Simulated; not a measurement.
Single-point calculation, with input and output: SnO2

- system: SnO2 (3 atoms in the cell)
- method: DFT r2SCAN, scalar-relativistic, plane waves, PAW, no spin polarisation

The structure derives from a Materials Project entry. It belongs to a series of runs on one base structure; here: atom 1 moved 0.30 A. Figures and captions count atoms from 1; the log counts them from 0 in places.

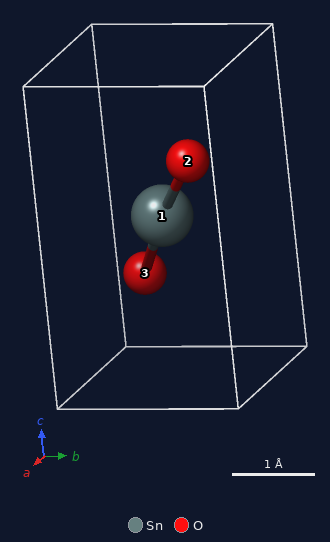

Fig. 1: The structure (ball-and-stick view of the cell of the calculation, set on other vectors, seen slightly off an axis; atoms are numbered from 1 in the order of the input). An atom can appear more than once, as a periodic image. Near neighbours in the periodic cell (some may lie outside the picture): Sn has 6 O at 1.82 to 2.37 Å; O has 3 Sn at 1.82 to 2.37 Å.

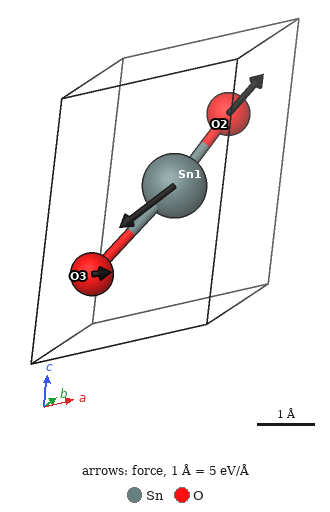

Fig. 2: Forces on the atoms as black arrows (ball-and-stick view of the cell of the calculation, set on other vectors, seen slightly off an axis; atoms are numbered from 1 in the order of the input). The largest act on Sn1 (6.48 eV/Å); O2 (5.32 eV/Å). The geometry is not a stationary point of this energy.

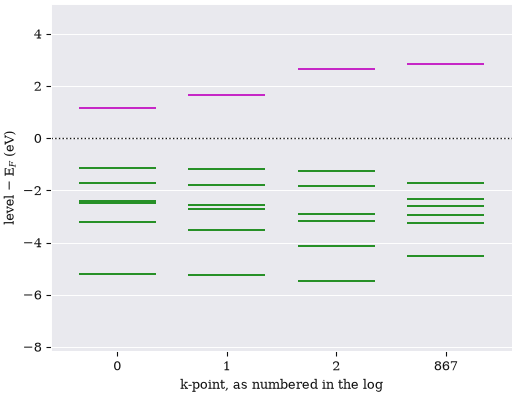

Fig. 3: Kohn–Sham levels near the Fermi level (dotted) at the few k-points that the log prints; levels within 0.02 eV of each other stand side by side. Among these points the highest filled and lowest empty levels are 2.32 eV apart, which is the gap on the mesh.

The input and output of the run follow.

The input:
```yaml
crystal:
  lattice:
    - [1.604820443, 0.9265435148, 4.3549526392]
    - [-1.604820443, 0.9265435148, 4.3549526392]
    - [0.0, -1.8530870296, 4.3549526392]
  atoms:
    - { symbol: Sn, position: [0.5685952184, 0.4500381765, 0.4939126828] }
    - { symbol: O, position: [0.2069488529, 0.2662273739, 0.2442901207] }
    - { symbol: O, position: [0.7244559287, 0.7837344497, 0.7617971965] }
basis:
  ecutwfc: 500
kpoints:
  mp_grid: { grid: [12, 12, 12] }
hamiltonian:
  xc: r2scan
scf:
  occupations: { method: gaussian, width: 0.05 }
output:
  forces: true
  stress: true
  eigenvalues: true
```

Launch command:
```bash
dft run input.yaml --threads 2 --pin off --max-ram 5120MiB --backend cpu --events-out ev --progress --plain --runs-dir out
```

The program's output:
```
basis.fft_grid_basis auto: the FFT boxes are laid along the combinations [[1, 0, -1], [0, 1, -1], [0, 0, 1]] of the cell's own vectors, 3.210, 3.210 and 4.733 Å long. The dense box has 24×24×36 points. Along the cell's own vectors, as sized, it would have 36×36×36, 2.25 times as many. basis.fft_grid_basis: typed keeps the cell's own vectors: state it where this run's energies or levels are differenced outside the engine with another run's, or held beside a run that keeps those vectors.
Engine: dft, x86_64-unknown-linux-gnu
Pseudopotentials: kind: paw
Pseudopotential: Sn, paw, valence charge 14, recommended cutoff 500 eV (meta_gga), Sn.paw
Pseudopotential: O, paw, valence charge 6, recommended cutoff 500 eV (meta_gga), O.paw
Functional definition: r2SCAN
  parameter k0 = 0.174
  parameter k1 = 0.065
  parameter a1 = 4.9479
  exchange = r2scan_x(k0 = k0, k1 = k1, a1 = a1)
  correlation = r2scan_c
Crystal: 3 atoms, lattice volume = 38.853 Å³
Basis set: ecut = 500 eV, 981 PW (Γ), FFT grids on a1−a3, a2−a3, a3, exchange–correlation on 96×96×144 points (64 copies of the dense FFT grid, shifted against one another)
Bands: 17, of which v1, the nominal top of the filled ones, is band 13 counted from 1 (12 counted from 0)
Symmetry: 1 space group operations
Space group: P1 (ITA 1), of the structure as read, at distance tolerance 3.4e-5 Å
k-points: 868 of 1728 (time reversal used)
Non-local potential: Sn, projectors of the file, l = 0: 2, l = 1: 2, l = 2: 2, l = 3: 2
Non-local potential: O, projectors of the file, l = 0: 2, l = 1: 2, l = 2: 1
PAW form: soft (Blöchl's): semilocal exchange-correlation on the pseudo side does not see the compensation charge
PAW frozen core: Sn, regenerated for the run's functional (the file was generated under x = pbe(κ = 0.804, μ = 0.2195149727645171), c = pbe(β = 0.06672455060314922))
PAW frozen core: O, regenerated for the run's functional (the file was generated under x = pbe(κ = 0.804, μ = 0.2195149727645171), c = pbe(β = 0.06672455060314922))
PAW one-centre angular grid: Sn, 590 points (default); XC on 249 of its mesh's 2787 points in the sphere
PAW one-centre angular grid: O, 302 points (default); XC on 160 Gauss nodes
Initial density: superposition of atomic densities (neutral atoms: chi_scale 0, normalization atom), corrected by the library's trained network
Initial wavefunctions: pseudopotential atomic-orbital guess
Functional: x = r2scan, c = r2scan; τ floored in thin density (d = 2e-4 eV/Å³)
SCF iter   1: F=—  HF=-7174.682156 eV  |F-HF|=—  |Δ(HF+E_count)|=         —  Δρ=1.02e-2  dr2=3.19e-2  dr2_τ=1.54e-1  ethr=1.77e-3  ⟨swp⟩=6.0  Hψ=77620  notcnv=0
preconditioner: auto → none  [insulator: Δε(μ)=2.378 eV  Ē_g=21.281 eV  σ=0.050 eV  W_gap=1.00  n_scr=14 (ndim 8)  ℏωp=30.4 eV  f_vac=0.077  D(μ)=0.00/eV (n_scr^D=0)  ε∞_Penn≈3.0]
SCF iter   2: F=—  HF=-7174.743266 eV  |F-HF|=—  |Δ(HF+E_count)|=   6.11e-2  Δρ=5.94e-3  dr2=4.76e-3  dr2_τ=1.12e-3  ethr=1.23e-4  ⟨swp⟩=2.0  Hψ=32116  notcnv=0
SCF iter   3: F=—  HF=-7174.743299 eV  |F-HF|=—  |Δ(HF+E_count)|=   3.37e-5  Δρ=2.38e-3  dr2=1.54e-3  dr2_τ=1.33e-4  ethr=1.83e-5  ⟨swp⟩=2.2  Hψ=23040  notcnv=0
SCF iter   4: F=—  HF=-7174.743344 eV  |F-HF|=—  |Δ(HF+E_count)|=   4.46e-5  Δρ=1.51e-3  dr2=8.59e-4  dr2_τ=1.02e-4  ethr=5.92e-6  ⟨swp⟩=2.0  Hψ=20576  notcnv=0
SCF iter   5: F=—  HF=-7174.743156 eV  |F-HF|=—  |Δ(HF+E_count)|=   1.88e-4  Δρ=2.28e-4  dr2=1.66e-5  dr2_τ=1.33e-6  ethr=3.30e-6  ⟨swp⟩=2.1  Hψ=17854  notcnv=0
SCF iter   6: F=—  HF=-7174.743153 eV  |F-HF|=—  |Δ(HF+E_count)|=   3.22e-6  Δρ=8.46e-5  dr2=1.97e-6  dr2_τ=1.48e-7  ethr=6.37e-8  ⟨swp⟩=2.0  Hψ=20574  notcnv=0
SCF iter   7: F=—  HF=-7174.743153 eV  |F-HF|=—  |Δ(HF+E_count)|=   6.01e-8  Δρ=2.39e-5  dr2=1.07e-7  dr2_τ=7.51e-9  ethr=7.56e-9  ⟨swp⟩=2.1  Hψ=19181  notcnv=0
SCF iter   8: F=-7174.743153 eV  HF=-7174.743153 eV  |F-HF|=1.43e-9  |Δ(HF+E_count)|=   3.80e-8  Δρ=3.50e-6  dr2=1.37e-9  dr2_τ=2.99e-10  ethr=3.85e-10  ⟨swp⟩=5.6  Hψ=61329  notcnv=0
SCF 1 converged in 8 iterations: F = -7174.743153 eV  dr2 = 1.37e-9
  greatest PAW one-centre occupation: 0.995 electrons in one spin orbital (limit 2), on the Sn atom at site 0 (counted from 0), in its partial waves of l = 2
SCF converged after 8 iterations
Free energy (F): -7174.743153 eV
Harris-Foulkes:  -7174.743153 eV  (|F-HF|=1.43e-9)
Internal energy: -7174.743153 eV  (E = F + TS)
E sigma→0 (E₀):  -7174.743153 eV
Fermi energy:    8.567795 eV
--- Per-component energies (eV) ---
  E_band       = -112.841591
  E_kinetic    = 544.369261
  E_local      = -1725.062490  (includes V_loc(G=0)·N_el)
  E_nonlocal   = 65.869376
  E_hartree    = 875.708019
  E_xc         = -518.854331
  E_vxc        = -312.823284  (∫ρ·V_xc dr)
  E_paw        = -4491.679451  (= ΣΔE_a)
  E_vpaw       = -456.553972  (= ΣTr[D̂ρ^β])
  E_aug_tail   = 0.002122  (compensation charges beyond the density's cutoff)
  E_vtau       = 19.941590  (kinetic-family band-sum trace: ∫τ·v_τ [+ j·A + Jᵃ·Aᵃ] dr)
  E_ewald      = -1925.767097
  E_core_change = 0.671438  (= ΣΔE_core)
  E_smearing   = -0.000000  (= −TS)
  E_closure    = 0.000000  (closes the sum)
  Σ components = -7174.743153   (vs F -7174.743153, Δ=0.00e0)
--- Forces (eV/Å), atoms counted from 1 ---
  atom   1  Sn    -5.82966625    -1.59364492    -2.33365808
  atom   2  O      4.13179588     2.30847182     2.43457819
  atom   3  O      1.69789053    -0.71482295    -0.10090523
  max |Σ_I F_I| component: 2.02e-5 eV/Å
--- Stress (GPa, compression-positive) ---
       19.031333       8.413176       7.944687
        8.413177       8.013858      11.571200
        7.944688      11.571203       9.193480
  P = ⅓ Tr σ = 12.0796 GPa (120.796 kbar)
--- Band table (eV; the first three rows and the last of 868) ---
  k-point 0: bands = ["-13.8707", "-13.2597", "-13.0264", "-12.8333", "-12.8141", "-11.7613", "-9.3253", "3.3653", "5.3401", "6.0713", "6.1435", "6.8419", "7.4089", "9.7259", "14.0729", "19.4833", "19.7611"]
  k-point 1: bands = ["-13.8827", "-13.2546", "-13.0276", "-12.8437", "-12.8165", "-11.7032", "-9.2386", "3.3250", "5.0370", "5.8363", "6.0190", "6.7888", "7.3959", "10.2040", "14.3748", "18.5053", "20.4147"]
  k-point 2: bands = ["-13.9288", "-13.2840", "-12.9836", "-12.8714", "-12.8093", "-11.5189", "-9.0260", "3.0750", "4.4316", "5.4061", "5.6610", "6.7381", "7.3214", "11.2144", "15.1463", "17.4604", "20.9017"]
  k-point 867: bands = ["-13.8714", "-13.2627", "-13.0255", "-12.8330", "-12.8113", "-11.5419", "-9.6315", "4.0617", "5.3012", "5.6337", "5.9615", "6.2348", "6.8672", "11.3987", "14.1547", "19.9935", "20.6331"]
```

Summary:

```csv
quantity,value
outcome,converged
space group (tolerance 0.01 Å),P1 (1)
electrons treated,26
free energy,−7174.7432 eV
Fermi energy,8.568 eV
gap on the k-point mesh,2.32 eV
pressure,12.08 GPa
largest force (length of the vector),6.478 eV/Å
hardware,"2 threads of Intel Xeon (Granite Rapids), 32 GiB of memory available, shared host"
wall time,24 s (CPU time 47 s)
peak memory,1.1 GiB
```
